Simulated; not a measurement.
# ClFHO₂V: one molecule under many settings

Aim: run ClFHO₂V under a spread of inputs, and see what each costs and gives.

The runs use an electronic-structure code, Gaussian basis; the settings change from run to run.

### 1 The molecule

The structure was relaxed beforehand with PBE0-D4 in a triple-zeta def2 set.

SMILES `[O]=[V]([OH])([F])[Cl]`, 6 atoms, charge 0, spin multiplicity 1.

Atoms are counted from 1 here; the program's logs count them from 0.

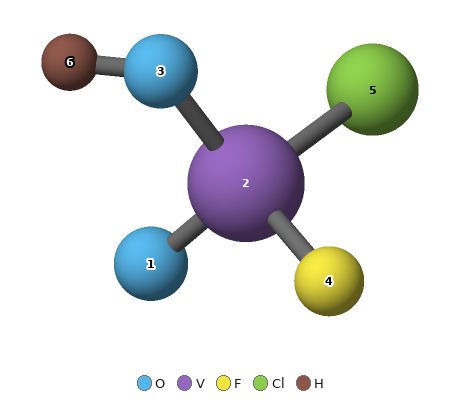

The structure; oxygen blue, vanadium purple, fluorine yellow, chlorine green, hydrogen brown; atoms are numbered from 1 in the order of the file.

### 2 r2SCAN/aug-cc-pVDZ

Set apart from the defaults: charge +1, multiplicity 2, density fitting with def2-universal-jkfit, D3(BJ) with three-body dispersion.

File in.yaml:

```yaml
crystal:
  periodic: [false, false, false]
  atoms:
    - {symbol: O, position_ang: [-1.323307, 0.024256, 0.920108]}
    - {symbol: V, position_ang: [-0.293392, 0.061897, -0.231341]}
    - {symbol: O, position_ang: [1.224869, -0.528219, 0.375899]}
    - {symbol: F, position_ang: [-0.847335, -0.933518, -1.522204]}
    - {symbol: Cl, position_ang: [-0.076121, 2.094703, -0.883515]}
    - {symbol: H, position_ang: [1.357384, -0.783120, 1.294853]}
basis:
  gaussian: {orbitals: aug-cc-pVDZ, fitting: {mean_field: def2-universal-jkfit}}
total_charge: 1
magnetization: {spin_polarized: true, initial_magnetization: 1}
hamiltonian: {xc: {name: r2SCAN}, dispersion: d3bjatm}
output: {forces: true}
```

On the command line:

```console
dft run in.yaml --threads 4 --pin off --events-out ev --progress --plain --max-ram 10444MiB
```

Log (excerpt; [...] marks lines left out):

```text
Functional definition: r2SCAN
  name "r2SCAN"
  cite "Furness, Kaplan, Ning, Perdew & Sun, J. Phys. Chem. Lett. 11, 8208 (2020) doi:10.1021/acs.jpclett.0c02405"
  cite "Furness, Kaplan, Ning, Perdew & Sun, J. Phys. Chem. Lett. 11, 9248 (2020) doi:10.1021/acs.jpclett.0c03077"
  parent r2scan
[...]
641 factors; integrals over basis functions are off by at most 1.9e-1 eV
[...]
mean field -45029.26281736 eV, -1654.7948866073 hartree, gradient 1.1e-5 eV, S^2 0.766025; 8 other end points of the search recorded, 0 dependent functions left out
[...]
reference -45029.26285523 eV, -1654.7948879992 hartree; 33, 32 occupied and 131, 132 virtual orbitals, 641 factors
Total energy: -45029.29734144 eV, -1654.7961553440 hartree
Atom 0 at    -1.323307     0.024256     0.920108 Å, force    -1.232782     0.270520     1.342197 eV/Å
Atom 1 at    -0.293392     0.061897    -0.231341 Å, force     0.941115    -1.967714    -1.758837 eV/Å
Atom 2 at     1.224869    -0.528219     0.375899 Å, force    -0.264259     0.094793    -0.595940 eV/Å
Atom 3 at    -0.847335    -0.933518    -1.522204 Å, force     0.173885     0.336237     0.421451 eV/Å
Atom 4 at    -0.076121     2.094703    -0.883515 Å, force     0.029220     1.380313    -0.181221 eV/Å
Atom 5 at     1.357384    -0.783120     1.294853 Å, force     0.352821    -0.114150     0.772350 eV/Å
Dipole moment:     0.393101     0.372344     0.312077 e Å
```

It took 15 s on 4 threads of Intel Xeon 6975P-C, shared host; peak memory 0.46 GiB.

Largest force 2.802 eV/Å, ⟨S²⟩ 0.766.

### 3 PBEsol/pcseg-2

This run has the search for lower states set to full.

in.yaml: that of step 2 with these lines changed.

```diff
@@ -10,6 +10,4 @@
 basis:
-  gaussian: {orbitals: aug-cc-pVDZ, fitting: {mean_field: def2-universal-jkfit}}
-total_charge: 1
-magnetization: {spin_polarized: true, initial_magnetization: 1}
-hamiltonian: {xc: {name: r2SCAN}, dispersion: d3bjatm}
-output: {forces: true}
+  gaussian: {orbitals: pcseg-2}
+hamiltonian: {xc: {name: PBEsol}}
+scf: {lower_state_search: full}
```

The command is unchanged.

Log (excerpt; [...] marks lines left out):

```text
Functional definition: PBEsol
  name "PBEsol"
  cite "Perdew et al., Phys. Rev. Lett. 100, 136406 (2008) doi:10.1103/PhysRevLett.100.136406"
  cite "Perdew, Burke & Ernzerhof, Phys. Rev. Lett. 77, 3865 (1996) doi:10.1103/PhysRevLett.77.3865"
  parent pbesol
[...]
1232 factors; their error is unknown
[...]
mean field -44963.65779467 eV, -1652.3839464922 hartree, gradient 4.8e-5 eV, S^2 0.000000; 2 other end points of the search recorded, 0 dependent functions left out
reference -44963.65782834 eV, -1652.3839477297 hartree; 33, 33 occupied and 161, 161 virtual orbitals, 1232 factors
Total energy: -44963.65782834 eV, -1652.3839477297 hartree
```

Run time: 4.8 s. Hardware: 4 threads of Intel Xeon 6975P-C, shared host; peak memory 0.32 GiB.

### 4 wPBEh/def2-TZVPP

Options: atoms shaken by 0.08 Å, density fitting with def2-universal-jkfit, high accuracy.

File in.yaml:

```yaml
crystal:
  periodic: [false, false, false]
  atoms:
    - {symbol: O, position_ang: [-1.320111, 0.046292, 0.949787]}
    - {symbol: V, position_ang: [-0.141936, 0.065555, -0.300347]}
    - {symbol: O, position_ang: [1.073878, -0.576586, 0.649031]}
    - {symbol: F, position_ang: [-0.753739, -0.857268, -1.555614]}
    - {symbol: Cl, position_ang: [-0.007174, 2.066300, -0.739949]}
    - {symbol: H, position_ang: [1.349076, -0.830889, 1.449958]}
basis:
  gaussian: {orbitals: def2-TZVPP, fitting: {mean_field: def2-universal-jkfit}}
hamiltonian: {xc: {name: wPBEh}}
accuracy: high
output: {forces: true}
```

Launched as before.

Log (excerpt; [...] marks lines left out):

```text
Functional definition: wPBEh
  name "wPBEh"
  cite "Heyd, Scuseria & Ernzerhof, J. Chem. Phys. 118, 8207 (2003) doi:10.1063/1.1564060"
  cite "Krukau, Vydrov, Izmaylov & Scuseria, J. Chem. Phys. 125, 224106 (2006) doi:10.1063/1.2404663"
  cite "Heyd & Scuseria, J. Chem. Phys. 120, 7274 (2004) doi:10.1063/1.1668634"
  cite "Ernzerhof & Perdew, J. Chem. Phys. 109, 3313 (1998) doi:10.1063/1.476928"
  cite "Perdew, Burke & Ernzerhof, Phys. Rev. Lett. 77, 3865 (1996) doi:10.1103/PhysRevLett.77.3865"
  parent pbe
[...]
641 factors; integrals over basis functions are off by at most 1.6e0 eV
641 factors; integrals over basis functions are off by at most 8.7e-10 eV
[...]
mean field -45029.83813929 eV, -1654.8160292984 hartree, gradient 2.6e-8 eV, S^2 0.000000; 0 other end points of the search recorded, 0 dependent functions left out
[...]
reference -45029.83814405 eV, -1654.8160294733 hartree; 33, 33 occupied and 180, 180 virtual orbitals, 641 factors
Total energy: -45029.83814405 eV, -1654.8160294733 hartree
Atom 0 at    -1.320111     0.046292     0.949787 Å, force     3.416852     0.219407    -4.767043 eV/Å
Atom 1 at    -0.141936     0.065555    -0.300347 Å, force    -6.043515    -0.361638     7.107791 eV/Å
Atom 2 at     1.073878    -0.576586     0.649031 Å, force     1.103637     0.708494    -4.786416 eV/Å
Atom 3 at    -0.753739    -0.857268    -1.555614 Å, force    -0.249030    -1.038258    -1.510223 eV/Å
Atom 4 at    -0.007174     2.066300    -0.739949 Å, force     0.538282     1.854820    -0.689757 eV/Å
Atom 5 at     1.349076    -0.830889     1.449958 Å, force     1.233774    -1.382825     4.645647 eV/Å
Dipole moment:     0.577989    -0.100810     0.093277 e Å
```

Run time: 4.9 s. Hardware: 4 threads of Intel Xeon 6975P-C, shared host; peak memory 0.65 GiB.

Largest force 9.337 eV/Å, dipole 2.85 D.

### 5 PBEsol/cc-pVTZ

Options: multiplicity 3.

File in.yaml:

```yaml
crystal:
  periodic: [false, false, false]
  atoms:
    - {symbol: O, position_ang: [-1.323307, 0.024256, 0.920108]}
    - {symbol: V, position_ang: [-0.293392, 0.061897, -0.231341]}
    - {symbol: O, position_ang: [1.224869, -0.528219, 0.375899]}
    - {symbol: F, position_ang: [-0.847335, -0.933518, -1.522204]}
    - {symbol: Cl, position_ang: [-0.076121, 2.094703, -0.883515]}
    - {symbol: H, position_ang: [1.357384, -0.783120, 1.294853]}
basis:
  gaussian: {orbitals: cc-pVTZ}
magnetization: {spin_polarized: true, initial_magnetization: 2}
hamiltonian: {xc: {name: PBEsol}}
output: {forces: true}
```

Launched as before.

Log (excerpt; [...] marks lines left out):

```text
Functional definition: PBEsol
  name "PBEsol"
  cite "Perdew et al., Phys. Rev. Lett. 100, 136406 (2008) doi:10.1103/PhysRevLett.100.136406"
  cite "Perdew, Burke & Ernzerhof, Phys. Rev. Lett. 77, 3865 (1996) doi:10.1103/PhysRevLett.77.3865"
  parent pbesol
[...]
1311 factors; their error is unknown
[...]
mean field -44959.00081793 eV, -1652.2128057537 hartree, gradient 5.5e-6 eV, S^2 2.003092; 10 other end points of the search recorded, 0 dependent functions left out
[...]
reference -44959.00089375 eV, -1652.2128085400 hartree; 34, 32 occupied and 172, 174 virtual orbitals, 1311 factors
Total energy: -44959.00089375 eV, -1652.2128085400 hartree
Atom 0 at    -1.323307     0.024256     0.920108 Å, force    -3.493344     0.596613     3.974862 eV/Å
Atom 1 at    -0.293392     0.061897    -0.231341 Å, force     0.777095    -0.456404    -3.041868 eV/Å
Atom 2 at     1.224869    -0.528219     0.375899 Å, force     2.682149    -0.735786     0.268819 eV/Å
Atom 3 at    -0.847335    -0.933518    -1.522204 Å, force    -0.217046    -0.889030    -1.488891 eV/Å
Atom 4 at    -0.076121     2.094703    -0.883515 Å, force     0.129406     1.595181    -0.261493 eV/Å
Atom 5 at     1.357384    -0.783120     1.294853 Å, force     0.121740    -0.110574     0.548571 eV/Å
Dipole moment:     0.340931     0.135933     0.260677 e Å
```

Wall time 22 s (4 threads of Intel Xeon 6975P-C, shared host); peak memory 0.75 GiB.

Largest force 5.325 eV/Å, dipole 2.16 D, ⟨S²⟩ 2.003.

### 6 revPBE0/ANO-RCC-VTZP

Options: atoms shaken by 0.08 Å, a point charge of 0.50 e beside it, D3(BJ) with three-body dispersion, relativity set to scalar.

File in.yaml:

```yaml
crystal:
  periodic: [false, false, false]
  atoms:
    - {symbol: O, position_ang: [-1.265299, -0.038381, 0.780237]}
    - {symbol: V, position_ang: [-0.161046, 0.044512, -0.191542]}
    - {symbol: O, position_ang: [1.168656, -0.645903, 0.387828]}
    - {symbol: F, position_ang: [-0.771340, -0.923808, -1.698071]}
    - {symbol: Cl, position_ang: [-0.142938, 2.100931, -0.819714]}
    - {symbol: H, position_ang: [1.368346, -0.910841, 1.355358]}
basis:
  gaussian: {orbitals: ANO-RCC-VTZP, point_charges: [{charge: 0.50, position_ang: [6.172, 0.761, 0.769]}]}
hamiltonian: {xc: {name: revPBE0}, dispersion: d3bjatm, pseudopotentials: {relativity: scalar}}
```

The command is unchanged.

Log (excerpt; [...] marks lines left out):

```text
Functional definition: revPBE0
  name "revPBE0"
  cite "Zhang & Yang, Phys. Rev. Lett. 80, 890 (1998) doi:10.1103/PhysRevLett.80.890"
  cite "Adamo & Barone, J. Chem. Phys. 110, 6158 (1999) doi:10.1063/1.478522"
  cite "Perdew, Burke & Ernzerhof, Phys. Rev. Lett. 77, 3865 (1996) doi:10.1103/PhysRevLett.77.3865"
[...]
1679 factors; their error is unknown
[...]
mean field -45225.02488647 eV, -1661.9890099549 hartree, gradient 4.5e-5 eV, S^2 0.000000; 0 other end points of the search recorded, 0 dependent functions left out
reference -45225.02495824 eV, -1661.9890125924 hartree; 33, 33 occupied and 164, 164 virtual orbitals, 1679 factors
Total energy: -45225.30184781 eV, -1661.9991880964 hartree
Relativity: scalar
```

It took 3.6 s on 4 threads of Intel Xeon 6975P-C, shared host; peak memory 0.59 GiB.

### 7 RPA/aug-cc-pVDZ

This run has density fitting with def2-universal-jkfit, high accuracy.

File in.yaml:

```yaml
crystal:
  periodic: [false, false, false]
  atoms:
    - {symbol: O, position_ang: [-1.323307, 0.024256, 0.920108]}
    - {symbol: V, position_ang: [-0.293392, 0.061897, -0.231341]}
    - {symbol: O, position_ang: [1.224869, -0.528219, 0.375899]}
    - {symbol: F, position_ang: [-0.847335, -0.933518, -1.522204]}
    - {symbol: Cl, position_ang: [-0.076121, 2.094703, -0.883515]}
    - {symbol: H, position_ang: [1.357384, -0.783120, 1.294853]}
basis:
  gaussian: {orbitals: aug-cc-pVDZ, fitting: {mean_field: def2-universal-jkfit}}
hamiltonian: {xc: {name: r2SCAN}}
correlation: {method: rpa}
accuracy: high
```

The command is unchanged.

Log (excerpt; [...] marks lines left out):

```text
Functional definition: r2SCAN
  name "r2SCAN"
  cite "Furness, Kaplan, Ning, Perdew & Sun, J. Phys. Chem. Lett. 11, 8208 (2020) doi:10.1021/acs.jpclett.0c02405"
  cite "Furness, Kaplan, Ning, Perdew & Sun, J. Phys. Chem. Lett. 11, 9248 (2020) doi:10.1021/acs.jpclett.0c03077"
  parent r2scan
[...]
641 factors; integrals over basis functions are off by at most 1.9e-1 eV
[...]
mean field -45041.04685400 eV, -1655.2279419665 hartree, gradient 4.2e-8 eV, S^2 0.000000; 1 other end points of the search recorded, 0 dependent functions left out
13 core orbitals not correlated: weight in the atoms' cores, before any rotation towards them, 1.000 or more for the frozen orbitals, at most 0.000 for the correlated occupied ones
reference -44957.42882611 eV, -1652.1550361198 hartree; 20, 20 occupied and 131, 131 virtual orbitals, 641 factors
Total energy: -45006.55368256 eV, -1653.9603412964 hartree
```

Wall time 13 s (4 threads of Intel Xeon 6975P-C, shared host); peak memory 0.49 GiB.

### 8 r2SCANh/def2-SVPD

This run has charge +1, multiplicity 2, restricted open-shell orbitals.

in.yaml: that of step 7 with these lines changed.

```diff
@@ -10,5 +10,6 @@
 basis:
-  gaussian: {orbitals: aug-cc-pVDZ, fitting: {mean_field: def2-universal-jkfit}}
-hamiltonian: {xc: {name: r2SCAN}}
-correlation: {method: rpa}
-accuracy: high
+  gaussian: {orbitals: def2-SVPD}
+total_charge: 1
+magnetization: {spin_polarized: false, initial_magnetization: 1}
+hamiltonian: {xc: {name: r2SCANh}}
+output: {forces: true}
```

Launched as before.

Log (excerpt; [...] marks lines left out):

```text
Functional definition: r2SCANh
  name "r2SCANh"
  cite "Bursch, Neugebauer, Ehlert & Grimme, J. Chem. Phys. 156, 134105 (2022) doi:10.1063/5.0086040"
  cite "Furness, Kaplan, Ning, Perdew & Sun, J. Phys. Chem. Lett. 11, 8208 (2020) doi:10.1021/acs.jpclett.0c02405"
  cite "Furness, Kaplan, Ning, Perdew & Sun, J. Phys. Chem. Lett. 11, 9248 (2020) doi:10.1021/acs.jpclett.0c03077"
  parent r2scan
[...]
1358 factors; integrals over basis functions are off by at most 1.1e-3 eV
[...]
mean field -45013.84509995 eV, -1654.2282959430 hartree, gradient 1.7e-6 eV, S^2 0.750000; 9 other end points of the search recorded, 0 dependent functions left out
[...]
reference -45013.84513411 eV, -1654.2282971986 hartree; 33, 32 occupied and 105, 106 virtual orbitals, 1358 factors
Total energy: -45013.84513411 eV, -1654.2282971986 hartree
Atom 0 at    -1.323307     0.024256     0.920108 Å, force    -0.274176     0.379269     0.269033 eV/Å
Atom 1 at    -0.293392     0.061897    -0.231341 Å, force     0.451839    -3.141602    -0.687883 eV/Å
Atom 2 at     1.224869    -0.528219     0.375899 Å, force    -0.933863     0.437058    -0.718444 eV/Å
Atom 3 at    -0.847335    -0.933518    -1.522204 Å, force     0.327284     0.697606     0.786536 eV/Å
Atom 4 at    -0.076121     2.094703    -0.883515 Å, force     0.060536     1.762142    -0.308348 eV/Å
Atom 5 at     1.357384    -0.783120     1.294853 Å, force     0.368379    -0.134474     0.659107 eV/Å
Dipole moment:     0.398603     0.472259     0.293727 e Å
```

Wall time 18 s (4 threads of Intel Xeon 6975P-C, shared host); peak memory 0.68 GiB.

Largest force 3.248 eV/Å.

### 9 RPBE/ANO-RCC-VTZP

This run has a grid of angular degree 11.

in.yaml: that of step 8 with these lines changed.

```diff
@@ -10,6 +10,4 @@
 basis:
-  gaussian: {orbitals: def2-SVPD}
-total_charge: 1
-magnetization: {spin_polarized: false, initial_magnetization: 1}
-hamiltonian: {xc: {name: r2SCANh}}
+  gaussian: {orbitals: ANO-RCC-VTZP, final_grid: {core_spheres: 5, valence_spheres: 4, degree: 11}}
+hamiltonian: {xc: {name: RPBE}}
 output: {forces: true}
```

Launched as before.

Log (excerpt; [...] marks lines left out):

```text
Functional definition: RPBE
  name "RPBE"
  cite "Hammer, Hansen & Nørskov, Phys. Rev. B 59, 7413 (1999) doi:10.1103/PhysRevB.59.7413"
  cite "Perdew, Burke & Ernzerhof, Phys. Rev. Lett. 77, 3865 (1996) doi:10.1103/PhysRevLett.77.3865"
[...]
1545 factors; their error is unknown
[...]
mean field -45233.39911217 eV, -1662.2967570731 hartree, gradient 5.0e-5 eV, S^2 0.000000; 0 other end points of the search recorded, 0 dependent functions left out
[...]
reference -45233.39919875 eV, -1662.2967602549 hartree; 33, 33 occupied and 164, 164 virtual orbitals, 1545 factors
Total energy: -45233.39919875 eV, -1662.2967602549 hartree
Relativity: scalar
Atom 0 at    -1.323307     0.024256     0.920108 Å, force    -1.398251    -0.143304     1.473528 eV/Å
Atom 1 at    -0.293392     0.061897    -0.231341 Å, force     0.587017     0.562357    -1.002361 eV/Å
Atom 2 at     1.224869    -0.528219     0.375899 Å, force     0.899228    -0.369327    -0.139637 eV/Å
Atom 3 at    -0.847335    -0.933518    -1.522204 Å, force    -0.285664    -0.549030    -0.638121 eV/Å
Atom 4 at    -0.076121     2.094703    -0.883515 Å, force     0.099682     0.550439    -0.180913 eV/Å
Atom 5 at     1.357384    -0.783120     1.294853 Å, force     0.097987    -0.051135     0.487505 eV/Å
Dipole moment:     0.294761    -0.139646     0.327983 e Å
```

Run time: 3.1 s. Hardware: 4 threads of Intel Xeon 6975P-C, shared host; peak memory 0.4 GiB.

Largest force 2.036 eV/Å, dipole 2.22 D.

### 10 CAM-B3LYP/cc-pVDZ

in.yaml: that of step 9 with these lines changed.

```diff
@@ -10,4 +10,4 @@
 basis:
-  gaussian: {orbitals: ANO-RCC-VTZP, final_grid: {core_spheres: 5, valence_spheres: 4, degree: 11}}
-hamiltonian: {xc: {name: RPBE}}
+  gaussian: {orbitals: cc-pVDZ}
+hamiltonian: {xc: {name: CAM-B3LYP}}
 output: {forces: true}
```

Launched as before.

Log (excerpt; [...] marks lines left out):

```text
Functional definition: CAM-B3LYP
  name "CAM-B3LYP"
  cite "Yanai, Tew & Handy, Chem. Phys. Lett. 393, 51 (2004) doi:10.1016/j.cplett.2004.06.011"
  cite "Iikura, Tsuneda, Yanai & Hirao, J. Chem. Phys. 115, 3540 (2001) doi:10.1063/1.1383587"
  cite "Becke, Phys. Rev. A 38, 3098 (1988) doi:10.1103/PhysRevA.38.3098"
  cite "Lee, Yang & Parr, Phys. Rev. B 37, 785 (1988) doi:10.1103/PhysRevB.37.785"
  cite "Vosko, Wilk & Nusair, Can. J. Phys. 58, 1200 (1980) doi:10.1139/p80-159"
[...]
  # Exact exchange under (alpha + beta erf(omega r))/r, Becke's under what is left of 1/r.
[...]
1089 factors; integrals over basis functions are off by at most 1.2e-3 eV
275 factors; integrals over basis functions are off by at most 9.6e-5 eV
[...]
mean field -45043.08064558 eV, -1655.3026824284 hartree, gradient 4.4e-5 eV, S^2 0.000000; 0 other end points of the search recorded, 0 dependent functions left out
[...]
reference -45043.08079747 eV, -1655.3026880103 hartree; 33, 33 occupied and 75, 75 virtual orbitals, 1089 factors
Total energy: -45043.08079747 eV, -1655.3026880103 hartree
Atom 0 at    -1.323307     0.024256     0.920108 Å, force     0.380012     0.018907    -0.421533 eV/Å
Atom 1 at    -0.293392     0.061897    -0.231341 Å, force    -0.146254    -0.275062     0.522546 eV/Å
Atom 2 at     1.224869    -0.528219     0.375899 Å, force    -0.311465     0.195571    -0.461264 eV/Å
Atom 3 at    -0.847335    -0.933518    -1.522204 Å, force    -0.000682     0.021851     0.016061 eV/Å
Atom 4 at    -0.076121     2.094703    -0.883515 Å, force     0.008924     0.139291    -0.039343 eV/Å
Atom 5 at     1.357384    -0.783120     1.294853 Å, force     0.069466    -0.100558     0.383533 eV/Å
Dipole moment:     0.290608    -0.165063     0.394067 e Å
```

Wall time 2.5 s (4 threads of Intel Xeon 6975P-C, shared host); peak memory 0.29 GiB.

Largest force 0.608 eV/Å, dipole 2.48 D.

### 11 All runs side by side

```
               level  charge  multiplicity              geometry  functions  energy (eV)   time
  r2SCAN/aug-cc-pVDZ       1             2               relaxed        164   -45029.297   15 s
      PBEsol/pcseg-2       0             1               relaxed        194   -44963.658  4.8 s
    wPBEh/def2-TZVPP       0             1                shaken        213   -45029.838  4.9 s
      PBEsol/cc-pVTZ       0             3               relaxed        206   -44959.001   22 s
revPBE0/ANO-RCC-VTZP       0             1  shaken, point charge        197   -45225.302  3.6 s
     RPA/aug-cc-pVDZ       0             1               relaxed        164   -45006.554   13 s
   r2SCANh/def2-SVPD       1             2               relaxed        138   -45013.845   18 s
   RPBE/ANO-RCC-VTZP       0             1               relaxed        197   -45233.399  3.1 s
   CAM-B3LYP/cc-pVDZ       0             1               relaxed        108   -45043.081  2.5 s
```

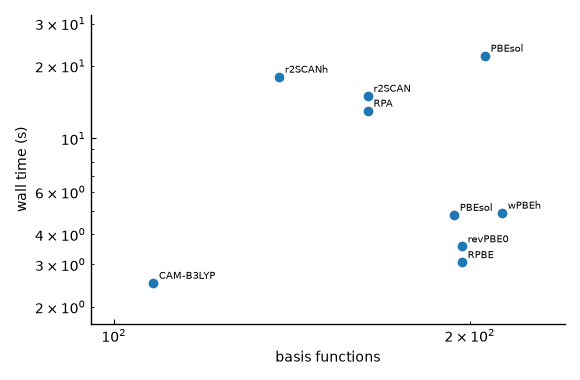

Wall time against the number of basis functions (shared host).

### 12 Outcome

| quantity | value |
| --- | --- |
| runs | 9 |
| quickest | CAM-B3LYP/cc-pVDZ, 2.5 s |
| slowest | PBEsol/cc-pVTZ, 22 s |
| spread of total energies, same state and geometry | 269.7 eV |
| dipole, same state and geometry | 2.22 to 2.48 D |

In words: Run time spans a factor of 9, from CAM-B3LYP/cc-pVDZ to PBEsol/cc-pVTZ. The jobs differ in tasks and options as well as level. The totals spread over 270 eV; they can't be compared across methods or bases. Some of these runs are scalar-relativistic and others not, which shifts the totals of all-electron atoms past neon by several eV an atom and more; core potentials, where a basis has them, take the core out of the total altogether. At the PBE0-D4/def2-TZVP geometry and in the same state, the sound runs without point charges leave forces up to 2.04 eV/Å (RPBE/ANO-RCC-VTZP), against 9.3 eV/Å where the atoms were moved.
